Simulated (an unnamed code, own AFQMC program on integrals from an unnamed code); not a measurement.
# RuO+ (doublet): AFQMC on the coupled-cluster ladder, def2-TZVP

How near does AFQMC come to the top of the ladder for RuO+ (doublet)?

Program: unnamed code, Gaussian basis, and an in-house AFQMC program on its integrals; all values are calculated. Level of theory: def2-TZVP, frozen cores. These are calculated values, not measurements.

Plan: PBE (unrestricted); r2SCAN (unrestricted); CCSD(T) on UHF; PBE0 (unrestricted); B3LYP (unrestricted); wB97M-V (unrestricted); CCSDT(Q) on UHF; CCSD(T) on UHF; B2PLYP (unrestricted); CCSD(T) on UHF; Phaseless AFQMC, CISD trial on UHF; Phaseless AFQMC, single-determinant trial on UHF; Free-projection AFQMC, CISD trial on UHF.

1 further run of the same task is left out (it didn't finish).

**1. The system**

The geometry is a PBE0/def2-TZVP stationary point (not a proven minimum) of the parent state, kept for this charge and spin. No spin-orbit coupling is included. Elements past krypton take def2 core potentials.

2 atoms, charge 1, spin multiplicity 2.

Atoms are counted from 1 here; the program's logs count them from 0.

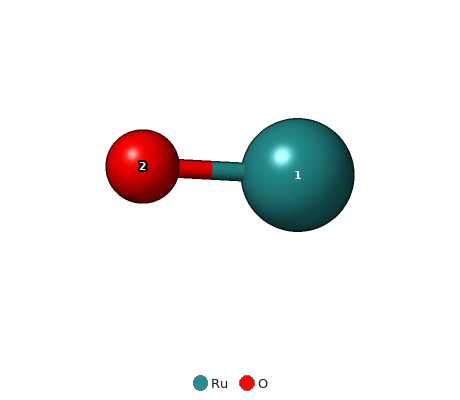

The structure; ruthenium teal, oxygen red; atoms are numbered from 1 in the order of the file.

**2. PBE (unrestricted)**

Input file in.yaml:

```yaml
crystal:
  periodic: [false, false, false]
  atoms:
    - {symbol: Ru, position_ang: [0.000000, 0.000000, 0.000000]}
    - {symbol: O, position_ang: [0.000000, 0.000000, 1.666400]}
basis:
  gaussian: {orbitals: def2-TZVP}
total_charge: 1
magnetization: {spin_polarized: true, initial_magnetization: 1}
hamiltonian: {xc: {name: PBE}}
output: {orbitals: {seedname: orbitals}}
```

On the command line:

```
$ dft run in.yaml --threads 1 --pin off --events-out ev --progress --plain --max-ram 5632MiB --backend cpu
```

Standard output:

```text
Functional definition: PBE
  name "PBE"
  cite "Perdew, Burke & Ernzerhof, Phys. Rev. Lett. 77, 3865 (1996) doi:10.1103/PhysRevLett.77.3865"
  parent pbe
  parameter kappa = 0.804
  parameter beta = 0.06672455060314922
  exchange = pbe_x(kappa = kappa, mu = beta*pi^2/3)
  correlation = pbe_c(beta = beta)
505 factors; their error is unknown
mean field evaluation 1: about -4597.1192 eV, gradient 7.9e1 eV
mean field evaluation 2: about -4357.2292 eV, gradient 1.9e2 eV
mean field evaluation 4: about -4587.5382 eV, gradient 9.8e1 eV
mean field evaluation 8: about -4618.0517 eV, gradient 2.0e0 eV
mean field evaluation 16: about -4618.1064 eV, gradient 4.3e-2 eV
mean field evaluation 32: about -4575.7079 eV, gradient 8.9e1 eV
mean field evaluation 64: about -4618.0782 eV, gradient 2.5e0 eV
mean field evaluation 96: about -4599.6965 eV, gradient 7.9e1 eV
mean field evaluation 128: about -4617.9987 eV, gradient 1.9e0 eV
mean field evaluation 160: about -4617.1807 eV, gradient 1.1e1 eV
mean field evaluation 192: about -4618.0201 eV, gradient 2.6e-6 eV
mean field evaluation 224: about -4618.0862 eV, gradient 1.8e-2 eV
mean field evaluation 256: about -4618.0615 eV, gradient 4.9e-1 eV
mean field evaluation 288: about -4618.0727 eV, gradient 8.6e-2 eV
mean field evaluation 320: about -4616.7560 eV, gradient 1.1e1 eV
mean field evaluation 352: about -4618.0951 eV, gradient 2.6e-1 eV
mean field evaluation 384: about -4617.9401 eV, gradient 2.3e0 eV
mean field -4618.10638477 eV, -169.7122793752 hartree, gradient 5.4e-6 eV, S^2 1.350849; 28 other end points of the search recorded, 0 dependent functions left out
reference -4618.10642048 eV, -169.7122806877 hartree; 12, 11 occupied and 59, 60 virtual orbitals, 505 factors
Total energy: -4618.10642048 eV, -169.7122806877 hartree
```

It took 24 s on 1 thread of AMD EPYC 7R13 (Zen 3), shared host; peak memory 1.7 GiB.

From the report: ⟨S²⟩ of the determinant 1.351 (pure doublet: 0.75). The determinant is far from a pure spin state, so its energy mixes those of several spin states (harmless only where they are near-degenerate, as at dissociation).

**3. r2SCAN (unrestricted)**

in.yaml: that of step 2 with these lines changed.

```diff
@@ -9,3 +9,2 @@
 magnetization: {spin_polarized: true, initial_magnetization: 1}
-hamiltonian: {xc: {name: PBE}}
-output: {orbitals: {seedname: orbitals}}
+hamiltonian: {xc: {name: r2SCAN}}
```

Same command.

Standard output, cut to the lines that bear on the results:

```text
Functional definition: r2SCAN
  name "r2SCAN"
  cite "Furness, Kaplan, Ning, Perdew & Sun, J. Phys. Chem. Lett. 11, 8208 (2020) doi:10.1021/acs.jpclett.0c02405"
  cite "Furness, Kaplan, Ning, Perdew & Sun, J. Phys. Chem. Lett. 11, 9248 (2020) doi:10.1021/acs.jpclett.0c03077"
  parent r2scan
[...]
505 factors; their error is unknown
[...]
mean field -4619.16347609 eV, -169.7511267648 hartree, gradient 9.3e-6 eV, S^2 1.678327; 28 other end points of the search recorded, 0 dependent functions left out
reference -4619.16348491 eV, -169.7511270889 hartree; 12, 11 occupied and 59, 60 virtual orbitals, 505 factors
Total energy: -4619.16348491 eV, -169.7511270889 hartree
```

It took 59 s on 1 thread of AMD EPYC 7R13 (Zen 3), shared host; peak memory 1.7 GiB.

From the report: ⟨S²⟩ of the determinant 1.678 (pure doublet: 0.75). The determinant is far from a pure spin state, so its energy mixes those of several spin states (harmless only where they are near-degenerate, as at dissociation).

**4. CCSD(T) on UHF**

in.yaml: that of step 3 with these lines changed.

```diff
@@ -9,2 +9,2 @@
 magnetization: {spin_polarized: true, initial_magnetization: 1}
-hamiltonian: {xc: {name: r2SCAN}}
+correlation: {method: ccsd_t, electrons: outside_noble_gas, hamiltonian_folder: ham}
```

On the command line:

```
$ dft run in.yaml --threads 1 --pin off --events-out ev --progress --plain --max-ram 16896MiB --backend cuda --devices 0, --max-vram 18GiB
```

Standard output, cut to the lines that bear on the results:

```text
Functional definition: HF
  name "HF"
  cite "Fock, Z. Phys. 61, 126 (1930) doi:10.1007/BF01340294"
  parent pbe
[...]
580 factors; integrals over basis functions are off by at most 4.9e-4 eV
[...]
mean field -4589.45188231 eV, -168.6592458327 hartree, gradient 1.9e-6 eV, S^2 1.995405; 101 other end points of the search recorded, 0 dependent functions left out
determinant -4589.45188231 eV, -168.6592458327 hartree, with singles and doubles -4600.32529950 eV, -169.0588365440 hartree
determinant -4589.38163212 eV, -168.6566641858 hartree, with singles and doubles -4600.35231415 eV, -169.0598293142 hartree
determinant -4589.31195379 eV, -168.6541035545 hartree, with singles and doubles -4599.85380305 eV, -169.0415093691 hartree
determinant -4589.27968784 eV, -168.6529178026 hartree, with singles and doubles -4600.29388406 eV, -169.0576820479 hartree
[...]
determinant -4588.78373131 eV, -168.6346917364 hartree, with singles and doubles -4600.36863608 eV, -169.0604291341 hartree
determinant -4588.67949502 eV, -168.6308611233 hartree, with singles and doubles -4600.45815675 eV, -169.0637189581 hartree
determinant -4587.84890376 eV, -168.6003374576 hartree, with singles and doubles -4600.44083061 eV, -169.0630822340 hartree
determinant -4587.81318576 eV, -168.5990248451 hartree, with singles and doubles -4600.42366774 eV, -169.0624515102 hartree
5 core orbitals not correlated: weight in the atoms' cores, before any rotation towards them, 0.991 or more for the frozen orbitals, at most 0.006 for the correlated occupied ones
reference -4587.81318576 eV, -168.5990248451 hartree; 7, 6 occupied and 59, 60 virtual orbitals, 580 factors
second order -14.01710744 eV of doubles, -0.00000000 eV of singles
cycle   1  -12.61048428 eV  change   -2.3e-6 eV  update   5.4e-6
perturbative correction -0.95599647 eV, -0.0351322223 hartree
Total energy: -4601.37966651 eV, -169.0975838170 hartree
```

It took 98 s on 1 × NVIDIA H100 80GB HBM3 with 1 thread of AMD EPYC 7R13 (Zen 3), shared host; peak host memory 1.7 GiB.

From the report: ⟨S²⟩ of the determinant 0.773 (pure doublet: 0.75); correlation -13.5665 eV; T1 0.041; largest double amplitude 0.11.

This run also writes the integrals to the folder ham.

**5. PBE0 (unrestricted)**

in.yaml: that of step 4 with these lines changed.

```diff
@@ -9,2 +9,3 @@
 magnetization: {spin_polarized: true, initial_magnetization: 1}
-correlation: {method: ccsd_t, electrons: outside_noble_gas, hamiltonian_folder: ham}
+hamiltonian: {xc: {name: PBE0}}
+output: {orbitals: {seedname: orbitals}}
```

On the command line:

```
$ dft run in.yaml --threads 1 --pin off --events-out ev --progress --plain --max-ram 5632MiB --backend cpu
```

Standard output, cut to the lines that bear on the results:

```text
Functional definition: PBE0
  name "PBE0"
  cite "Adamo & Barone, J. Chem. Phys. 110, 6158 (1999) doi:10.1063/1.478522"
  cite "Perdew, Burke & Ernzerhof, Phys. Rev. Lett. 77, 3865 (1996) doi:10.1103/PhysRevLett.77.3865"
  parent pbe
[...]
529 factors; their error is unknown
[...]
mean field -4616.42973507 eV, -169.6506636353 hartree, gradient 9.3e-6 eV, S^2 1.353202; 25 other end points of the search recorded, 0 dependent functions left out
reference -4616.42975829 eV, -169.6506644888 hartree; 12, 11 occupied and 59, 60 virtual orbitals, 529 factors
Total energy: -4616.42975829 eV, -169.6506644888 hartree
```

Run time: 34 s. Hardware: 1 thread of AMD EPYC 7R13 (Zen 3), shared host; peak memory 1.7 GiB.

From the report: ⟨S²⟩ of the determinant 1.353 (pure doublet: 0.75). The determinant is far from a pure spin state, so its energy mixes those of several spin states (harmless only where they are near-degenerate, as at dissociation).

**6. B3LYP (unrestricted)**

in.yaml: that of step 5 with these lines changed.

```diff
@@ -9,3 +9,2 @@
 magnetization: {spin_polarized: true, initial_magnetization: 1}
-hamiltonian: {xc: {name: PBE0}}
-output: {orbitals: {seedname: orbitals}}
+hamiltonian: {xc: {name: B3LYP}}
```

Launched as before.

Standard output, cut to the lines that bear on the results:

```text
Functional definition: B3LYP
  name "B3LYP"
  cite "Stephens, Devlin, Chabalowski & Frisch, J. Phys. Chem. 98, 11623 (1994) doi:10.1021/j100096a001"
  cite "Becke, Phys. Rev. A 38, 3098 (1988) doi:10.1103/PhysRevA.38.3098"
  cite "Lee, Yang & Parr, Phys. Rev. B 37, 785 (1988) doi:10.1103/PhysRevB.37.785"
  cite "Vosko, Wilk & Nusair, Can. J. Phys. 58, 1200 (1980) doi:10.1139/p80-159"
[...]
529 factors; their error is unknown
[...]
mean field -4619.88820597 eV, -169.7777600965 hartree, gradient 6.1e-6 eV, S^2 1.249198; 9 other end points of the search recorded, 0 dependent functions left out
reference -4619.88838378 eV, -169.7777666310 hartree; 12, 11 occupied and 59, 60 virtual orbitals, 529 factors
Total energy: -4619.88838378 eV, -169.7777666310 hartree
```

Wall time 14 s (1 thread of AMD EPYC 7R13 (Zen 3), shared host); peak memory 1.7 GiB.

From the report: ⟨S²⟩ of the determinant 1.249 (pure doublet: 0.75).

**7. wB97M-V (unrestricted)**

in.yaml: that of step 6 with these lines changed.

```diff
@@ -9,2 +9,3 @@
 magnetization: {spin_polarized: true, initial_magnetization: 1}
-hamiltonian: {xc: {name: B3LYP}}
+hamiltonian: {xc: {name: wB97M-V}}
+output: {orbitals: {seedname: orbitals}}
```

Same command.

Standard output, cut to the lines that bear on the results:

```text
Functional definition: wB97M-V
  name "wB97M-V"
  cite "Mardirossian & Head-Gordon, J. Chem. Phys. 144, 214110 (2016) doi:10.1063/1.4952647"
  cite "Becke, J. Chem. Phys. 107, 8554 (1997) doi:10.1063/1.475007"
  cite "Vydrov & Van Voorhis, J. Chem. Phys. 133, 244103 (2010) doi:10.1063/1.3521275"
  # Of w^i u^j: cxij and so on, Table III.
[...]
  gx(w, u) = 1 - cx + cx01*u + cx10*w
  gss(w, u) = css00 + css04*u^4 + css10*w + css20*w^2 + css43*w^4*u^3
  gos(w, u) = cos00 + cos10*w + (cos20 + cos21*u)*w^2 + (cos60 + cos61*u)*w^6
[...]
      + integral(e_c_pw_mod_opposite_spin*gos(b97_w_opposite, b97_u_opposite)) + vv10(b, c)
516 factors; their error is unknown
107 factors; integrals over basis functions are off by at most 2.4e-5 eV
[...]
mean field -4616.01381156 eV, -169.6353787283 hartree, gradient 7.5e-6 eV, S^2 1.067792; 10 other end points of the search recorded, 0 dependent functions left out
reference -4616.01385002 eV, -169.6353801417 hartree; 12, 11 occupied and 59, 60 virtual orbitals, 516 factors
Total energy: -4616.01385002 eV, -169.6353801417 hartree
```

Wall time 48 s (1 thread of AMD EPYC 7R13 (Zen 3), shared host); peak memory 1.7 GiB.

From the report: ⟨S²⟩ of the determinant 1.068 (pure doublet: 0.75).

**8. CCSDT(Q) on UHF**

in.yaml: that of step 7 with these lines changed.

```diff
@@ -9,3 +9,2 @@
 magnetization: {spin_polarized: true, initial_magnetization: 1}
-hamiltonian: {xc: {name: wB97M-V}}
-output: {orbitals: {seedname: orbitals}}
+correlation: {method: ccsdt_q, electrons: outside_noble_gas}
```

On the command line:

```
$ dft run in.yaml --threads 1 --pin off --events-out ev --progress --plain --max-ram 16896MiB --backend cuda --devices 0, --max-vram 18GiB
```

Standard output, cut to the lines that bear on the results:

```text
Functional definition: HF
  name "HF"
  cite "Fock, Z. Phys. 61, 126 (1930) doi:10.1007/BF01340294"
  parent pbe
[...]
999 factors; integrals over basis functions are off by at most 1.9e-7 eV
[...]
mean field -4589.45193907 eV, -168.6592479186 hartree, gradient 2.0e-6 eV, S^2 1.995403; 97 other end points of the search recorded, 0 dependent functions left out
determinant -4589.45193907 eV, -168.6592479186 hartree, with singles and doubles -4600.32468298 eV, -169.0588138875 hartree
determinant -4589.38168973 eV, -168.6566663030 hartree, with singles and doubles -4600.35014460 eV, -169.0597495846 hartree
determinant -4589.31199780 eV, -168.6541051716 hartree, with singles and doubles -4599.85388126 eV, -169.0415122433 hartree
determinant -4589.27974769 eV, -168.6529200020 hartree, with singles and doubles -4600.29480040 eV, -169.0577157230 hartree
[...]
determinant -4588.67955980 eV, -168.6308635040 hartree, with singles and doubles -4600.45822717 eV, -169.0637215460 hartree
determinant -4587.84897237 eV, -168.6003399790 hartree, with singles and doubles -4600.44090137 eV, -169.0630848345 hartree
determinant -4587.81325660 eV, -168.5990274484 hartree, with singles and doubles -4600.42373333 eV, -169.0624539206 hartree
5 core orbitals not correlated: weight in the atoms' cores, before any rotation towards them, 0.991 or more for the frozen orbitals, at most 0.006 for the correlated occupied ones
reference -4587.81325660 eV, -168.5990274484 hartree; 7, 6 occupied and 59, 60 virtual orbitals, 999 factors
second order -14.01710898 eV of doubles, -0.00000000 eV of singles
cycle   1  -10.86375074 eV  change     3.2e0 eV  update   3.3e-1
[...]
cycle  47  -13.59409790 eV  change    1.5e-6 eV  update   1.2e-6
perturbative correction -0.13374324 eV, -0.0049149735 hartree
Total energy: -4601.54109774 eV, -169.1035163052 hartree
```

Wall time 82 s (1 × NVIDIA H100 80GB HBM3 with 1 thread of AMD EPYC 7R13 (Zen 3), shared host); peak host memory 1.7 GiB.

From the report: ⟨S²⟩ of the determinant 0.773 (pure doublet: 0.75); correlation -13.7278 eV; T1 0.037; largest double amplitude 0.14.

**9. CCSD(T) on UHF**

Input file in.yaml:

```yaml
crystal:
  periodic: [false, false, false]
  atoms:
    - {symbol: Ru, position_ang: [0.000000, 0.000000, 0.000000]}
    - {symbol: O, position_ang: [0.000000, 0.000000, 1.666400]}
basis:
  gaussian: {orbitals: def2-TZVPP}
total_charge: 1
magnetization: {spin_polarized: true, initial_magnetization: 1}
correlation: {method: ccsd_t, electrons: outside_noble_gas}
```

The command is unchanged.

Standard output, cut to the lines that bear on the results:

```text
Functional definition: HF
  name "HF"
  cite "Fock, Z. Phys. 61, 126 (1930) doi:10.1007/BF01340294"
  parent pbe
[...]
607 factors; integrals over basis functions are off by at most 9.7e-4 eV
[...]
mean field -4589.59093016 eV, -168.6643557470 hartree, gradient 2.4e-6 eV, S^2 2.001071; 103 other end points of the search recorded, 0 dependent functions left out
determinant -4589.59093016 eV, -168.6643557470 hartree, with singles and doubles -4601.44681893 eV, -169.1000516229 hartree
determinant -4589.51203068 eV, -168.6614562445 hartree, with singles and doubles -4601.47139043 eV, -169.1009546091 hartree
determinant -4589.45720018 eV, -168.6594412608 hartree, with singles and doubles -4601.43797417 eV, -169.0997265842 hartree
determinant -4589.43726603 eV, -168.6587086944 hartree, with singles and doubles -4600.96821639 eV, -169.0824633040 hartree
[...]
determinant -4588.84662468 eV, -168.6370030252 hartree, with singles and doubles -4601.62843319 eV, -169.1067258238 hartree
determinant -4588.76650690 eV, -168.6340587510 hartree, with singles and doubles -4601.66201708 eV, -169.1079600093 hartree
determinant -4588.03030940 eV, -168.6070039918 hartree, with singles and doubles -4601.63041037 eV, -169.1067984841 hartree
determinant -4588.03003989 eV, -168.6069940875 hartree, with singles and doubles -4601.62990185 eV, -169.1067797962 hartree
5 core orbitals not correlated: weight in the atoms' cores, before any rotation towards them, 0.991 or more for the frozen orbitals, at most 0.006 for the correlated occupied ones
reference -4588.03030940 eV, -168.6070039918 hartree; 7, 6 occupied and 75, 76 virtual orbitals, 607 factors
second order -15.10085733 eV of doubles, -0.00000000 eV of singles
cycle   1  -13.60010070 eV  change    2.8e-7 eV  update   5.2e-6
perturbative correction -1.06315135 eV, -0.0390700914 hartree
Total energy: -4602.69356144 eV, -169.1458685654 hartree
```

It took 2 min on 1 × NVIDIA H100 80GB HBM3 with 1 thread of AMD EPYC 7R13 (Zen 3), shared host; peak host memory 1.7 GiB.

From the report: ⟨S²⟩ of the determinant 0.777 (pure doublet: 0.75); correlation -14.6633 eV; T1 0.045; largest double amplitude 0.11.

**10. B2PLYP (unrestricted)**

Input file in.yaml:

```yaml
crystal:
  periodic: [false, false, false]
  atoms:
    - {symbol: Ru, position_ang: [0.000000, 0.000000, 0.000000]}
    - {symbol: O, position_ang: [0.000000, 0.000000, 1.666400]}
basis:
  gaussian: {orbitals: def2-TZVP}
total_charge: 1
magnetization: {spin_polarized: true, initial_magnetization: 1}
hamiltonian: {xc: {name: B2PLYP}}
correlation: {electrons: outside_noble_gas}
```

On the command line:

```
$ dft run in.yaml --threads 1 --pin off --events-out ev --progress --plain --max-ram 5632MiB --backend cpu
```

Standard output, cut to the lines that bear on the results:

```text
Functional definition: B2PLYP
  name "B2PLYP"
  cite "Grimme, J. Chem. Phys. 124, 034108 (2006) doi:10.1063/1.2148954"
  cite "Becke, Phys. Rev. A 38, 3098 (1988) doi:10.1103/PhysRevA.38.3098"
  cite "Lee, Yang & Parr, Phys. Rev. B 37, 785 (1988) doi:10.1103/PhysRevB.37.785"
[...]
580 factors; integrals over basis functions are off by at most 4.9e-4 eV
[...]
mean field -4608.23329995 eV, -169.3494502004 hartree, gradient 5.2e-6 eV, S^2 1.801303; 51 other end points of the search recorded, 0 dependent functions left out
5 core orbitals not correlated: weight in the atoms' cores, before any rotation towards them, 0.994 or more for the frozen orbitals, at most 0.004 for the correlated occupied ones
reference -4608.23341163 eV, -169.3494543045 hartree; 7, 6 occupied and 59, 60 virtual orbitals, 580 factors
second order -15.58672098 eV of doubles, -0.00000000 eV of singles
Total energy: -4612.44182629 eV, -169.5041106909 hartree
```

It took 2.7 min on 1 thread of AMD EPYC 7R13 (Zen 3), shared host; peak memory 1.7 GiB.

From the report: ⟨S²⟩ of the determinant 1.801 (pure doublet: 0.75). The determinant is far from a pure spin state, so its energy mixes those of several spin states (harmless only where they are near-degenerate, as at dissociation).

**11. CCSD(T) on UHF**

Input file in.yaml:

```yaml
crystal:
  periodic: [false, false, false]
  atoms:
    - {symbol: Ru, position_ang: [0.000000, 0.000000, 0.000000]}
    - {symbol: O, position_ang: [0.000000, 0.000000, 1.666400]}
basis:
  gaussian: {orbitals: "def2-QZVPP.json"}
total_charge: 1
magnetization: {spin_polarized: true, initial_magnetization: 1}
correlation: {method: ccsd_t, electrons: outside_noble_gas}
```

On the command line:

```
$ dft run in.yaml --threads 1 --pin off --events-out ev --progress --plain --max-ram 16896MiB --backend cuda --devices 0, --max-vram 18GiB
```

Standard output, cut to the lines that bear on the results:

```text
Functional definition: HF
  name "HF"
  cite "Fock, Z. Phys. 61, 126 (1930) doi:10.1007/BF01340294"
  parent pbe
[...]
971 factors; integrals over basis functions are off by at most 1.2e-3 eV
[...]
mean field -4589.76534012 eV, -168.6707651947 hartree, gradient 1.3e-10 eV, S^2 2.005476; 102 other end points of the search recorded, 0 dependent functions left out
determinant -4589.76534012 eV, -168.6707651947 hartree, with singles and doubles -4602.37218991 eV, -169.1340583795 hartree
determinant -4589.68186390 eV, -168.6676975003 hartree, with singles and doubles -4602.39398651 eV, -169.1348593896 hartree
determinant -4589.64488775 eV, -168.6663386517 hartree, with singles and doubles -4602.36168826 eV, -169.1336724508 hartree
determinant -4589.61031990 eV, -168.6650683066 hartree, with singles and doubles -4601.88705710 eV, -169.1162300775 hartree
[...]
determinant -4589.11830652 eV, -168.6469871484 hartree, with singles and doubles -4602.29410841 eV, -169.1311889371 hartree
determinant -4589.02759268 eV, -168.6436534764 hartree, with singles and doubles -4602.48485561 eV, -169.1381987673 hartree
determinant -4588.94695345 eV, -168.6406900394 hartree, with singles and doubles -4602.52073314 eV, -169.1395172424 hartree
determinant -4588.21356583 eV, -168.6137385413 hartree, with singles and doubles -4602.49815853 eV, -169.1386876407 hartree
5 core orbitals not correlated: weight in the atoms' cores, before any rotation towards them, 0.991 or more for the frozen orbitals, at most 0.006 for the correlated occupied ones
reference -4588.21356583 eV, -168.6137385413 hartree; 7, 6 occupied and 133, 134 virtual orbitals, 971 factors
second order -15.90354865 eV of doubles, -0.00000000 eV of singles
cycle   1  -14.28459652 eV  change   -3.8e-6 eV  update   7.0e-6
perturbative correction -1.15475003 eV, -0.0424362807 hartree
Total energy: -4603.65291237 eV, -169.1811240615 hartree
```

Run time: 1.9 min. Hardware: 1 × NVIDIA H100 80GB HBM3 with 1 thread of AMD EPYC 7R13 (Zen 3), shared host; peak host memory 1.7 GiB.

From the report: ⟨S²⟩ of the determinant 0.779 (pure doublet: 0.75); correlation -15.4393 eV; T1 0.045; largest double amplitude 0.11.

(Continued in part 2 of 2.)
